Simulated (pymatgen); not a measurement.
# X-ray and neutron powder patterns of Mn₂Ga₂S₅

Mn₂Ga₂S₅ (space group P3̄m1, No. 164), with a = 3.728 Å and c = 15.333 Å (computed by DFT). The two patterns below are simulations from the same structure, for X-rays of 0.7293 Å and neutrons of 1.909 Å (without magnetic scattering). The axis Q = 4π sin θ/λ doesn’t depend on the wavelength, so lines of the same planes stand at the same place.

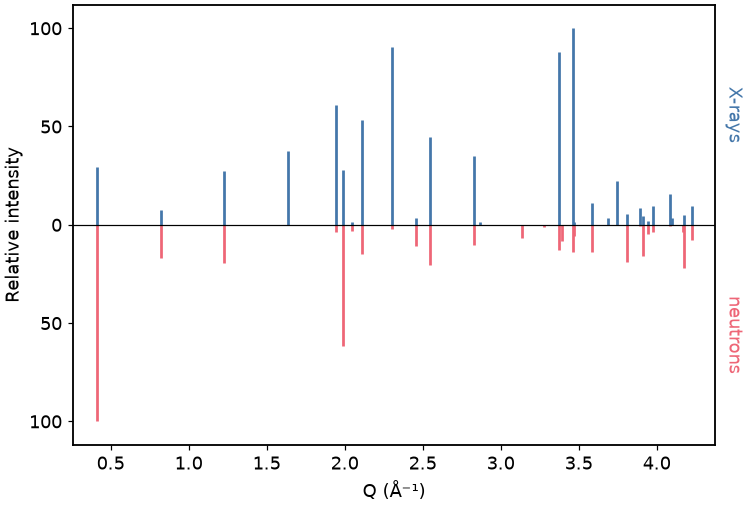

In the range that both cover, (017) (d = 1.813 Å) is the strongest line with X-rays and (001) (d = 15.334 Å) with neutrons. (001) goes from 29 % with X-rays to 100 % with neutrons. (103) goes from 90 % with X-rays to 2 % with neutrons. X-rays scatter from electrons, so Ga with 31 of them outweighs S with 16, and the atoms' scattering falls off towards high Q. Neutrons scatter from nuclei, without such a fall-off, and with scattering lengths that have nothing to do with the number of electrons: 7.3 fm for Ga, −3.7 fm for Mn and 2.8 fm for S. The negative sign of Mn means a phase opposite to that of the other nuclei. The X-ray pattern was computed with the atoms at rest, the neutron pattern with B factors of 1.1 to 1.9 Å². Both patterns are scaled to their strongest line in the range shown; lines under about 1 % are missing.

Measured cost of the runs behind these results (pymatgen, Mn2Ga2S5), all on 1 thread of Arm Neoverse V2, shared host:

| run | wall time |
| --- | --- |
| X-ray powder pattern | 1.2 s |
| neutron powder pattern | 1.2 s |
